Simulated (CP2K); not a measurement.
# CO (SMILES [C-]#[O+]): SVWN5/aug-cc-pVTZ

Aim: the vertical ionisation energy of CO at SVWN5/aug-cc-pVTZ, from 2 runs. 

The results are computed with CP2K 2026.2.

1 further run of the same task is left out (set aside as unsound or not needed).

**The experiment to reproduce.**

NIST CCCBDB quotes, for the gas: vertical ionisation energy 14.01 eV; dipole moment 0.11 D.

How close the calculation comes is told below.

## (1) The molecule

CO has 2 atoms, charge 0, and is taken as a singlet. SMILES: `[C-]#[O+]`. Geometry: relaxed at PBE0-D4/def2-TZVP.

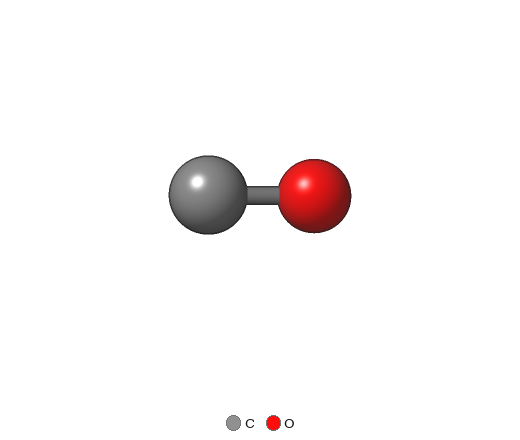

Viewed from a chosen angle; carbon grey, oxygen red.

## (2) The energy at SVWN5/aug-cc-pVTZ

qs.inp

```
&force_eval
    method QS
    &dft
        basis_set_file_name ./aug_cc_pvtz.basis
        potential_file_name POTENTIAL
        charge 0
        multiplicity 1
        &qs
            method GAPW
            eps_default 1.0E-10
        &end qs
        &mgrid
            cutoff 280
            rel_cutoff 50
            ngrids 4
        &end mgrid
        &poisson
            periodic NONE
            poisson_solver MULTIPOLE
        &end poisson
        &scf
            scf_guess ATOMIC
            eps_scf 1.0E-07
            max_scf 100
            added_mos 10
            &diagonalization
                algorithm STANDARD
            &end diagonalization
            &mixing
                method DIRECT_P_MIXING
                alpha 0.4
            &end mixing
        &end scf
        &xc
            &xc_functional
                &lda_x
                &end lda_x
                &lda_c_vwn
                &end lda_c_vwn
            &end xc_functional
        &end xc
        &print
            &moments
                periodic F
                reference COM
                max_moment 1
            &end moments
            &mo ON
                energies T
                occupation_numbers T
                ndigits 6
                &each
                    qs_scf 0
                &end each
                add_last NUMERIC
            &end mo
            &lowdin ON
            &end lowdin
            &hirshfeld OFF
            &end hirshfeld
        &end print
    &end dft
    &subsys
        &cell
            abc [angstrom] 9.6 8.9 9.1
            periodic NONE
        &end cell
        &coord
            C      0.479900    -0.155100     0.247200
            O     -0.479900     0.155100    -0.247200
        &end coord
        &topology
            &center_coordinates
            &end center_coordinates
        &end topology
        &kind C
            basis_set aug-cc-pVTZ
            potential ALL
            lebedev_grid 194
            radial_grid 100
        &end kind
        &kind O
            basis_set aug-cc-pVTZ
            potential ALL
            lebedev_grid 194
            radial_grid 100
        &end kind
    &end subsys
&end force_eval

&global
    project_name qs
    run_type ENERGY
    print_level MEDIUM
&end global
```

Command:

```sh
$ OMP_NUM_THREADS=1 cp2k.psmp -i qs.inp > qs.out 2>&1
```

Log (excerpt; [...] marks lines left out):

```text
CP2K| version string:                                       CP2K version 2026.2
[...]
 GLOBAL| Method name                                                        CP2K
[...]
 GLOBAL| Run type                                                         ENERGY
[...]
 DFT| Spin restricted Kohn-Sham (RKS) calculation                            RKS
 DFT| Multiplicity                                                             1
[...]
 DFT| Charge                                                                   0
[...]
 FUNCTIONAL| LDA_X:
[...]
 FUNCTIONAL| LDA_C_VWN:
[...]
 QS| Method:                                                                GAPW
[...]
 QS| Density cutoff [a.u.]:                                                140.0
[...]
 QS| Relative density cutoff [a.u.]:                                        25.0
[...]
                             - Atoms:                                          2
[...]
                             - Spherical basis functions:                     92
[...]
 Number of electrons:                                                         14
[...]
     1 P_Mix/Diag. 0.40E+00    0.6     0.80110913      -112.6460736781 -1.13E+02
[...]
    13 DIIS/Diag.  0.26E-07    0.7     0.00000005      -112.4668525752  2.13E-13
  *** SCF run converged in    13 steps ***
[...]
  Overlap energy of the core charge distribution:               0.00001575274216
  Self energy of the core charge distribution:               -102.02286684691975
  Core Hamiltonian energy:                                    -14.01917583538369
  Hartree energy:                                              20.80523248681885
  Exchange-correlation energy:                                 -5.07195468399810
[...]
                     Mulliken Population Analysis
 #  Atom  Element  Kind  Atomic population                           Net charge
       1     C        1          5.943648                              0.056352
       2     O        2          8.056352                             -0.056352
 # Total charge                             14.000000                 -0.000000
[...]
  Dipole moment [Debye]
    X= -0.2087731E+00 Y=  0.6770185E-01 Z= -0.1077887E+00  Total=      0.2445162
 ENERGY| Total FORCE_EVAL ( QS ) energy [hartree]           -112.466852575159834
[...]
```

Run time: 12 s. Hardware: 1 thread of Intel Xeon Platinum 8259CL at 2.50GHz (Skylake/Cascade Lake), shared host; peak memory 0.49 GiB.

## (3) The doublet cation, same level

molecule.xyz

```xyz
2

C      0.479900    -0.155100     0.247200
O     -0.479900     0.155100    -0.247200
```

qs.inp

```
&FORCE_EVAL
  METHOD QS
  &DFT
    BASIS_SET_FILE_NAME ./aug_cc_pvtz.basis
    POTENTIAL_FILE_NAME POTENTIAL
    CHARGE 1
    MULTIPLICITY 2
    UKS T
    &QS
      METHOD GAPW
      EPS_DEFAULT 1.0E-10
    &END QS
    ! real-space grids
    &MGRID
      CUTOFF 280
      REL_CUTOFF 50
      NGRIDS 4
    &END MGRID
    &POISSON
      PERIODIC NONE
      POISSON_SOLVER MULTIPOLE
    &END POISSON
    &SCF
      SCF_GUESS ATOMIC
      EPS_SCF 1.0E-06
      MAX_SCF 30
      &OT
        MINIMIZER DIIS
        PRECONDITIONER FULL_SINGLE_INVERSE
      &END OT
      &OUTER_SCF
        EPS_SCF 1.0E-06
        MAX_SCF 5
      &END OUTER_SCF
    &END SCF
    ! functional
    &XC
      &XC_FUNCTIONAL
        &LDA_X
        &END LDA_X
        &LDA_C_VWN
        &END LDA_C_VWN
      &END XC_FUNCTIONAL
    &END XC
    ! extra output
    &PRINT
      &MOMENTS
        PERIODIC F
        REFERENCE COM
        MAX_MOMENT 1
      &END MOMENTS
      &MO_CUBES
        NLUMO 1
        NHOMO -1
        WRITE_CUBE F
      &END MO_CUBES
      &LOWDIN ON
      &END LOWDIN
      &HIRSHFELD OFF
      &END HIRSHFELD
    &END PRINT
  &END DFT
  &SUBSYS
    ! vacuum box
    &CELL
      ABC 9.6 8.9 9.1
      PERIODIC NONE
    &END CELL
    &TOPOLOGY
      COORD_FILE_NAME molecule.xyz
      COORD_FILE_FORMAT XYZ
      &CENTER_COORDINATES
      &END CENTER_COORDINATES
    &END TOPOLOGY
    &KIND C
      BASIS_SET aug-cc-pVTZ
      POTENTIAL ALL
      LEBEDEV_GRID 194
      RADIAL_GRID 100
    &END KIND
    &KIND O
      BASIS_SET aug-cc-pVTZ
      POTENTIAL ALL
      LEBEDEV_GRID 194
      RADIAL_GRID 100
    &END KIND
  &END SUBSYS
&END FORCE_EVAL

&GLOBAL
  PROJECT qs
  RUN_TYPE ENERGY
  PRINT_LEVEL MEDIUM
&END GLOBAL
```

Command:

```sh
$ OMP_NUM_THREADS=1 cp2k.psmp -i qs.inp > qs.out 2>&1
```

Log (excerpt; [...] marks lines left out):

```text
CP2K| version string:                                       CP2K version 2026.2
[...]
 GLOBAL| Method name                                                        CP2K
[...]
 GLOBAL| Run type                                                         ENERGY
[...]
 DFT| Spin unrestricted (spin-polarized) Kohn-Sham calculation               UKS
 DFT| Multiplicity                                                             2
[...]
 DFT| Charge                                                                   1
[...]
 FUNCTIONAL| LDA_X:
[...]
 FUNCTIONAL| LDA_C_VWN:
[...]
 QS| Method:                                                                GAPW
[...]
 QS| Density cutoff [a.u.]:                                                140.0
[...]
 QS| Relative density cutoff [a.u.]:                                        25.0
[...]
                             - Atoms:                                          2
[...]
                             - Spherical basis functions:                     92
[...]
 Number of electrons:                                                          7
[...]
     1 OT DIIS     0.80E-01    1.2     0.36776646       -98.1488874440 -9.81E+01
[...]
    17 OT DIIS     0.80E-01    1.2     0.00000098      -111.9496646699 -8.43E-11
  *** SCF run converged in    17 steps ***
[...]
  Overlap energy of the core charge distribution:               0.00001575274216
  Self energy of the core charge distribution:               -102.02286684691975
  Core Hamiltonian energy:                                    -14.46706371784662
  Hartree energy:                                              21.43241984818074
  Exchange-correlation energy:                                 -4.74946130167974
[...]
                     Mulliken Population Analysis
 #  Atom  Element  Kind  Atomic population (alpha,beta) Net charge  Spin moment
       1     C        1         3.108631     2.105558     0.785811     1.003074
       2     O        2         3.891369     3.894442     0.214189    -0.003074
 # Total charge and spin        7.000000     6.000000     1.000000     1.000000
[...]
  Dipole moment [Debye]
    X=  0.2184956E+01 Y= -0.7069433E+00 Z=  0.1126323E+01  Total=      2.5578124
[...]
 HOMO - LUMO gap [eV] :    3.232129
 ENERGY| Total FORCE_EVAL ( QS ) energy [hartree]           -111.949664669942948
[...]
```

Wall time 2.4 min (1 thread of Intel Xeon Platinum 8259CL at 2.50GHz (Skylake/Cascade Lake), shared host); peak memory 0.52 GiB.

## (4) Summary of results

At SVWN5/aug-cc-pVTZ:

```
                                          quantity          value
                          singlet CO: total energy  -112.46685 Eh
                         singlet CO: dipole moment         0.24 D
                           singlet CO: HOMO energy       -9.09 eV
                           singlet CO: LUMO energy       -2.18 eV
                         singlet CO: HOMO–LUMO gap        6.91 eV
                      doublet cation: total energy  -111.94966 Eh
doublet cation: HOMO energy (highest over α and β)      -21.74 eV
 doublet cation: LUMO energy (lowest over α and β)      -18.91 eV
                              doublet cation: ⟨S²⟩          0.762
vertical ionisation energy (to the doublet cation)      14.073 eV
```

**Reading.** The vertical ionisation energy comes to 14.07 eV (1358 kJ/mol). −ε(HOMO) before ionisation, 9.09 eV, is 4.98 eV below this ionisation energy. The measured vertical value is 14.01 eV (NIST CCCBDB): this level is 0.06 eV (0.5 %) too high. At SVWN5/aug-cc-pVTZ: The measured dipole moment is 0.11 D (NIST CCCBDB); the computed value is 0.13 D (122 %) too high.
